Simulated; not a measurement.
# How the lattice of AgCl takes up heat

Chlorargyrite (AgCl, space group Fm3̄m, No. 225), a = 5.354 Å. The phonons behind the curve were computed with LDA by density-functional perturbation theory on 4 × 4 × 4 wavevectors (a plane-wave cutoff of 420 eV and 8 × 8 × 8 k-points), at the computed lattice constants.

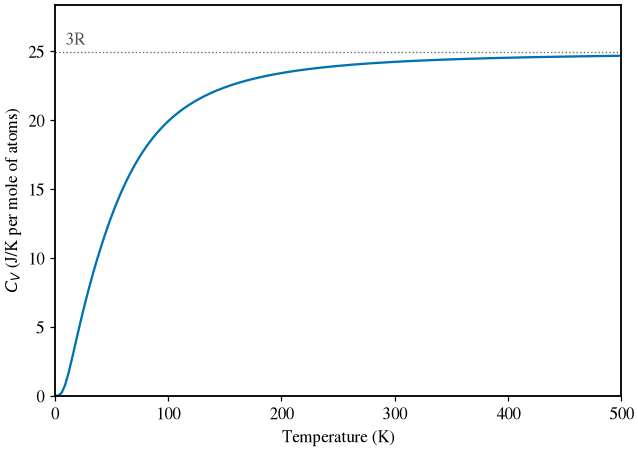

At 300 K the heat capacity is 24.2 J/K per mole of atoms, 97 % of the classical 3R = 24.9. It passes half of the classical value at 48 K. The highest phonon frequency is 212 cm⁻¹, which corresponds to 304 K: far below that temperature the stiffest modes are hardly excited. All of this is harmonic, at constant volume.

Run time: 61 s on 4 threads of Intel Xeon Platinum 8488C (Sapphire Rapids), shared host (DFPT phonons, LDA, AgCl, 2 atoms, k-mesh 8×8×8, cutoff 420 eV, q-mesh 4×4×4).
